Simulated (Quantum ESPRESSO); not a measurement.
# Carriers in CdSe

How do electrons and holes move in CdSe? Find the band edges, their curvature and the transport coefficients against doping.

Main program and level: Quantum ESPRESSO 7.5; DFT LDA, scalar-relativistic, plane waves, GBRV ultrasoft pseudopotentials.

## (1) The starting structure

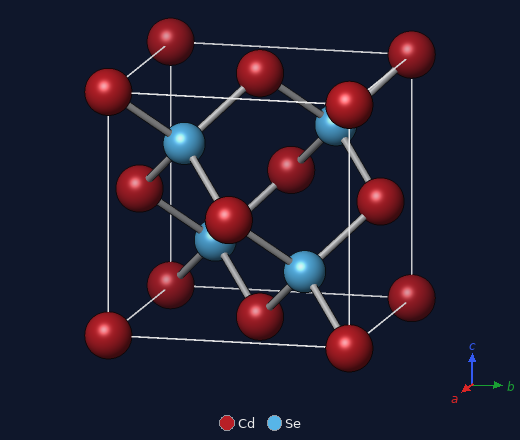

Start, viewed slightly off an axis; cadmium red, selenium blue. This picture shows the conventional cell, with its axes. Bonds to atoms that aren't drawn are left out. Some periodic images of atoms are drawn too.

Coordinates:

```cif
data_structure
_symmetry_space_group_name_H-M 'F-43m'
_symmetry_Int_Tables_number 216
_cell_length_a 6.1405
_cell_length_b 6.1405
_cell_length_c 6.1405
_cell_angle_alpha 90.000
_cell_angle_beta 90.000
_cell_angle_gamma 90.000
_cell_volume 231.54
loop_
_atom_site_label
_atom_site_type_symbol
_atom_site_symmetry_multiplicity
_atom_site_Wyckoff_symbol
_atom_site_fract_x
_atom_site_fract_y
_atom_site_fract_z
_atom_site_occupancy
Cd1 Cd 4 a 0.00000 0.00000 0.00000 1
Se1 Se 4 c 0.25000 0.25000 0.25000 1
```

## (2) A first look on a coarse mesh

A coarse mesh with broad smearing shows cheaply whether there is a gap and how far the cell is from rest. The later settings follow from it.

probe.in reads:

```
&CONTROL
  calculation = 'scf'
  prefix      = 'x'
  outdir      = './tmp'
  pseudo_dir  = './pseudo'
  tprnfor     = .true.
  tstress     = .true.
  verbosity   = 'high'
/
&SYSTEM
  ibrav       = 0
  nat         = 2
  ntyp        = 2
  ecutwfc     = 40.0
  ecutrho     = 240.0
  occupations = 'smearing'
  smearing    = 'gaussian'
  degauss     = 0.01
/
&ELECTRONS
  conv_thr         = 1.0d-07
  mixing_beta      = 0.7
  electron_maxstep = 100
/
ATOMIC_SPECIES
 Cd    112.4140  Cd.upf
 Se     78.9710  Se.upf
CELL_PARAMETERS angstrom
     0.000000000    3.070271000    3.070271000
     3.070271000    0.000000000    3.070271000
     3.070271000    3.070271000    0.000000000
ATOMIC_POSITIONS crystal
 Cd     0.000000000   0.000000000   0.000000000
 Se     0.750000000   0.750000000   0.750000000
K_POINTS automatic
 6 6 6 0 0 0
```

The run is started by

```sh
$ OMP_NUM_THREADS=1 mpirun -n 4 pw.x -nk 4 -in probe.in > probe.out
```

What it wrote:

```text
Program PWSCF v.7.5

     This program is part of the open-source Quantum ESPRESSO suite
     for quantum simulation of materials; please cite
         "P. Giannozzi et al., J. Phys.:Condens. Matter 21 395502 (2009);
         "P. Giannozzi et al., J. Phys.:Condens. Matter 29 465901 (2017);
         "P. Giannozzi et al., J. Chem. Phys. 152 154105 (2020);
     in publications or presentations arising from this work. More details at

     Message from routine setup:
     using ibrav=0 with symmetry is DISCOURAGED, use correct ibrav instead

     G-vector sticks info
     --------------------
     sticks:   dense  smooth     PW     G-vecs:    dense   smooth      PW
     Sum        1111     745    223                24357    13371    2229

     Using Slab Decomposition

     bravais-lattice index     =            0
     lattice parameter (alat)  =       8.2052  a.u.
     unit-cell volume          =     390.6220 (a.u.)^3
     number of atoms/cell      =            2
     number of atomic types    =            2
     number of electrons       =        18.00
     number of Kohn-Sham states=           13
     kinetic-energy cutoff     =      40.0000  Ry
     charge density cutoff     =     240.0000  Ry
     scf convergence threshold =      1.0E-07
     mixing beta               =       0.7000
     number of iterations used =            8  plain     mixing
     Exchange-correlation= SLA  PZ   NOGX NOGC
                           (   1   1   0   0   0   0   0)

     celldm(1)=   8.205227  celldm(2)=   0.000000  celldm(3)=   0.000000
     celldm(4)=   0.000000  celldm(5)=   0.000000  celldm(6)=   0.000000

     crystal axes: (cart. coord. in units of alat)
               a(1) = (   0.000000   0.707107   0.707107 )
               a(2) = (   0.707107   0.000000   0.707107 )
               a(3) = (   0.707107   0.707107   0.000000 )

     reciprocal axes: (cart. coord. in units 2 pi/alat)
               b(1) = ( -0.707107  0.707107  0.707107 )
               b(2) = (  0.707107 -0.707107  0.707107 )
               b(3) = (  0.707107  0.707107 -0.707107 )

     PseudoPot. # 1 for Cd read from file:
     ./pseudo/Cd.upf
     Pseudo is Ultrasoft + core correction, Zval = 12.0
     Using radial grid of  889 points,  6 beta functions with:
                l(1) =   0
                l(2) =   0
                l(3) =   1
                l(4) =   1
                l(5) =   2
                l(6) =   2
     Q(r) pseudized with  6 coefficients,  rinner =    1.000   1.000   1.000
                                                       1.000   1.000

     PseudoPot. # 2 for Se read from file:
     ./pseudo/Se.upf
     Pseudo is Ultrasoft + core correction, Zval =  6.0
     Using radial grid of  877 points,  6 beta functions with:
                l(1) =   0
                l(2) =   0
                l(3) =   1
                l(4) =   1
                l(5) =   2
                l(6) =   2
     Q(r) pseudized with  8 coefficients,  rinner =    1.300   1.300   1.300
                                                       1.300   1.300

     atomic species   valence    mass     pseudopotential
     Cd               12.00   112.41400     Cd( 1.00)
     Se                6.00    78.97100     Se( 1.00)

     24 Sym. Ops. (no inversion) found

                                    s                        frac. trans.

      isym =  1     identity

 cryst.   s( 1) = (     1          0          0      )
                  (     0          1          0      )
                  (     0          0          1      )

 cart.    s( 1) = (  1.0000000 -0.0000000  0.0000000 )
                  ( -0.0000000  1.0000000  0.0000000 )
                  ( -0.0000000  0.0000000  1.0000000 )

      isym =  2     180 deg rotation - cart. axis [0,0,1]

 cryst.   s( 2) = (     0          1         -1      )
                  (     1          0         -1      )
                  (     0          0         -1      )

 cart.    s( 2) = ( -1.0000000  0.0000000  0.0000000 )
                  (  0.0000000 -1.0000000  0.0000000 )
                  (  0.0000000 -0.0000000  1.0000000 )

      isym =  3     180 deg rotation - cart. axis [0,1,0]

 cryst.   s( 3) = (     0         -1          1      )
                  (     0         -1          0      )
                  (     1         -1          0      )

 cart.    s( 3) = ( -1.0000000 -0.0000000 -0.0000000 )
                  (  0.0000000  1.0000000 -0.0000000 )
                  (  0.0000000  0.0000000 -1.0000000 )

      isym =  4     180 deg rotation - cart. axis [1,0,0]

 cryst.   s( 4) = (    -1          0          0      )
                  (    -1          0          1      )
                  (    -1          1          0      )

 cart.    s( 4) = (  1.0000000  0.0000000 -0.0000000 )
                  ( -0.0000000 -1.0000000 -0.0000000 )
                  ( -0.0000000 -0.0000000 -1.0000000 )

      isym =  5     120 deg rotation - cart. axis [-1,-1,-1]

 cryst.   s( 5) = (     0          0          1      )
[...]
cart.    s( 5) = (  0.0000000  1.0000000 -0.0000000 )
[...]
isym =  6     120 deg rotation - cart. axis [-1,1,1]

 cryst.   s( 6) = (     1         -1          0      )
[...]
cart.    s( 6) = ( -0.0000000 -1.0000000 -0.0000000 )
[...]
isym =  7     120 deg rotation - cart. axis [1,1,-1]

 cryst.   s( 7) = (    -1          1          0      )
[...]
cart.    s( 7) = ( -0.0000000  1.0000000  0.0000000 )
[...]
isym =  8     120 deg rotation - cart. axis [1,-1,1]

 cryst.   s( 8) = (     0          0         -1      )
[...]
cart.    s( 8) = (  0.0000000 -1.0000000  0.0000000 )
[...]
isym =  9     120 deg rotation - cart. axis [1,1,1]

 cryst.   s( 9) = (     0          1          0      )
[...]
cart.    s( 9) = ( -0.0000000  0.0000000  1.0000000 )
[...]
isym = 10     120 deg rotation - cart. axis [-1,1,-1]

 cryst.   s(10) = (    -1          0          1      )
[...]
cart.    s(10) = (  0.0000000 -0.0000000  1.0000000 )
[...]
isym = 11     120 deg rotation - cart. axis [1,-1,-1]

 cryst.   s(11) = (     1          0         -1      )
[...]
cart.    s(11) = (  0.0000000  0.0000000 -1.0000000 )
[...]
isym = 12     120 deg rotation - cart. axis [-1,-1,1]

 cryst.   s(12) = (     0         -1          0      )
[...]
-7.7670  -3.1046  -3.1046  -3.0897  -2.8245  -2.7943   2.8719   4.1157
     4.1157   6.8604   9.3494  11.2473  11.2473

     occupation numbers
     1.0000   1.0000   1.0000   1.0000   1.0000   1.0000   1.0000   1.0000
     1.0000   0.0000   0.0000   0.0000   0.0000

          k = 0.3536 0.1179-0.1179 (  1663 PWs)   bands (ev):

    -7.6174  -3.0733  -3.0519  -2.9175  -2.7874  -2.7822   1.5999   3.6230
     3.7155   7.6385   9.3735  11.2223  11.7853

     occupation numbers
     1.0000   1.0000   1.0000   1.0000   1.0000   1.0000   1.0000   1.0000
     1.0000   0.0000   0.0000   0.0000   0.0000

          k =-0.2357-0.4714 0.4714 (  1669 PWs)   bands (ev):

    -7.4963  -3.0537  -3.0309  -2.8296  -2.7817  -2.5244   0.5533   3.1115
     3.6232   7.7605  10.0914  11.6208  11.6527

     occupation numbers
     1.0000   1.0000   1.0000   1.0000   1.0000   1.0000   1.0000   1.0000
     1.0000   0.0000   0.0000   0.0000   0.0000

          k =-0.1179-0.3536 0.3536 (  1664 PWs)   bands (ev):

    -7.5265  -3.0544  -3.0500  -2.8106  -2.8086  -2.6029   0.8065   2.9824
     3.9088   7.7745  10.3673  11.1895  11.4042

     occupation numbers
     1.0000   1.0000   1.0000   1.0000   1.0000   1.0000   1.0000   1.0000
     1.0000   0.0000   0.0000   0.0000   0.0000

          k = 0.0000-0.2357 0.2357 (  1664 PWs)   bands (ev):

[...]
occupation numbers
[...]
k = 0.4714 0.0000-0.0000 (  1668 PWs)   bands (ev):

[...]
occupation numbers
[...]
k =-0.1179-0.5893 0.5893 (  1674 PWs)   bands (ev):

[...]
occupation numbers
[...]
k =-0.0000-0.4714 0.4714 (  1668 PWs)   bands (ev):

[...]
occupation numbers
[...]
k =-0.7071 0.0000 0.0000 (  1660 PWs)   bands (ev):

    -7.4097  -2.9807  -2.9143  -2.9143  -2.7527  -2.4842   0.5965   2.8491
     2.8491   7.6386   8.2232  13.3624  14.4899

     occupation numbers
     1.0000   1.0000   1.0000   1.0000   1.0000   1.0000   1.0000   1.0000
     1.0000   0.0000   0.0000   0.0000   0.0000

          k =-0.2357-0.4714 0.7071 (  1669 PWs)   bands (ev):

    -7.4983  -3.0229  -3.0147  -2.8727  -2.7834  -2.5913   1.0072   2.6923
     3.4209   8.5534   9.3529  10.7642  12.8600

     occupation numbers
     1.0000   1.0000   1.0000   1.0000   1.0000   1.0000   1.0000   1.0000
     1.0000   0.0000   0.0000   0.0000   0.0000

          k =-0.1179-0.3536 0.5893 (  1670 PWs)   bands (ev):

    -7.4390  -3.0168  -2.9899  -2.8387  -2.7977  -2.4159   0.6509   2.3755
     3.1387   8.8129   9.8194  10.9777  12.9055

     occupation numbers
     1.0000   1.0000   1.0000   1.0000   1.0000   1.0000   1.0000   1.0000
     1.0000   0.0000   0.0000   0.0000   0.0000

          k =-0.7071 0.2357 0.0000 (  1668 PWs)   bands (ev):

    -7.4102  -2.9840  -2.9663  -2.8681  -2.7820  -2.3932   0.6628   2.5662
     2.5752   8.8569   9.0479  11.9608  12.4568

     occupation numbers
     1.0000   1.0000   1.0000   1.0000   1.0000   1.0000   1.0000   1.0000
     1.0000   0.0000   0.0000   0.0000   0.0000

     the Fermi energy is     4.8131 ev

!    total energy              =    -157.78356479 Ry
     estimated scf accuracy    <          8.9E-09 Ry
     smearing contrib. (-TS)   =      -0.00003976 Ry
     internal energy E=F+TS    =    -157.78352503 Ry

     The total energy is F=E-TS. E is the sum of the following terms:
     one-electron contribution =     -42.59664299 Ry
     hartree contribution      =      34.12240386 Ry
     xc contribution           =     -68.23736210 Ry
     ewald contribution        =     -81.07192381 Ry

     convergence has been achieved in   7 iterations

     negative rho (up, down):  2.109E-02 0.000E+00

     Forces acting on atoms (cartesian axes, Ry/au):

     atom    1 type  1   force =     0.00000000    0.00000000   -0.00000000
     atom    2 type  2   force =    -0.00000000   -0.00000000    0.00000000
     The non-local contrib.  to forces
     atom    1 type  1   force =     0.00000000    0.00000000   -0.00000000
     atom    2 type  2   force =    -0.00000000   -0.00000000    0.00000000
     The ionic contribution  to forces
     atom    1 type  1   force =     0.00000000   -0.00000000    0.00000000
     atom    2 type  2   force =    -0.00000000    0.00000000    0.00000000
     The local contribution  to forces
     atom    1 type  1   force =     0.00000000    0.00000000    0.00000000
     atom    2 type  2   force =    -0.00000000   -0.00000000   -0.00000000
     The core correction contribution to forces
     atom    1 type  1   force =     0.00000000    0.00000000    0.00000000
     atom    2 type  2   force =    -0.00000000   -0.00000000   -0.00000000
     The Hubbard contrib.    to forces
     atom    1 type  1   force =     0.00000000    0.00000000    0.00000000
     atom    2 type  2   force =     0.00000000    0.00000000    0.00000000
     The SCF correction term to forces
     atom    1 type  1   force =     0.00000000   -0.00000000   -0.00000000
     atom    2 type  2   force =     0.00000000   -0.00000000    0.00000000

     Total force =     0.000000     Total SCF correction =     0.000000

     Computing stress (Cartesian axis) and pressure

     negative rho (up, down):  2.109E-02 0.000E+00
          total   stress  (Ry/bohr**3)                   (kbar)     P=      -31.98
  -0.00021741   0.00000000   0.00000000          -31.98        0.00        0.00
   0.00000000  -0.00021741   0.00000000            0.00      -31.98        0.00
  -0.00000000   0.00000000  -0.00021741           -0.00        0.00      -31.98

     kinetic stress (kbar)   8561.79     -0.00      0.00
                               -0.00   8561.79      0.00
                                0.00      0.00   8561.79

     local   stress (kbar)   -281.47     -0.00     -0.00
                               -0.00   -281.47     -0.00
                               -0.00     -0.00   -281.47

     nonloc. stress (kbar)   1018.42     -0.00     -0.00
                               -0.00   1018.42      0.00
                               -0.00      0.00   1018.42

     hartree stress (kbar)   4283.41     -0.00     -0.00
                               -0.00   4283.41     -0.00
                               -0.00     -0.00   4283.41

     exc-cor stress (kbar)  15253.77      0.00      0.00
                                0.00  15253.77      0.00
                                0.00      0.00  15253.77

     corecor stress (kbar) -18690.89     -0.00     -0.00
                               -0.00 -18690.89     -0.00
                               -0.00     -0.00 -18690.89

     ewald   stress (kbar) -10177.01      0.00      0.00
                                0.00 -10177.01      0.00
                                0.00      0.00 -10177.01

     hubbard stress (kbar)      0.00      0.00      0.00
                                0.00      0.00      0.00
                                0.00      0.00      0.00

     DFT-D   stress (kbar)      0.00      0.00      0.00
[...]
XDM     stress (kbar)      0.00      0.00      0.00
[...]
dft-nl  stress (kbar)      0.00      0.00      0.00
                                0.00      0.00      0.00
                                0.00      0.00      0.00

     TS-vdW  stress (kbar)      0.00      0.00      0.00
                                0.00      0.00      0.00
                                0.00      0.00      0.00

     MDB     stress (kbar)      0.00      0.00      0.00
                                0.00      0.00      0.00
                                0.00      0.00      0.00

     3D-RISM stress (kbar)      0.00      0.00      0.00
                                0.00      0.00      0.00
                                0.00      0.00      0.00

     Writing all to output data dir ./tmp/x.save/ :
     XML data file, charge density, pseudopotentials, collected wavefunctions

   JOB DONE.
```

Elapsed: 3.5 s, on 4 MPI ranks of Arm Neoverse V1, shared host; peak memory 0.08 GiB.

This step gave:

```
free energy                  : -2146.7548 eV
energy per atom              : -1073.3772 eV
volume per atom              : 28.94 Å³
pressure                     : -3.198 GPa
gap on the ground-state mesh : 0.2423 eV
```

The cell starts stretched (-3.2 GPa), and the mesh shows a gap of 0.24 eV.

(Continued in part 2 of 6.)

[Launcher and loader lines and one remark on files are left out of these logs.]

[Logs are printed without paths, hosts, clocks, repeated set-up lines and the standing remarks that a program may print on its own settings, such as how far it seeks lower states.]

[Hosts, paths, dates, database ids (printed as entryN), source tags and the programs' standing remarks are cut or masked in the printed files.]
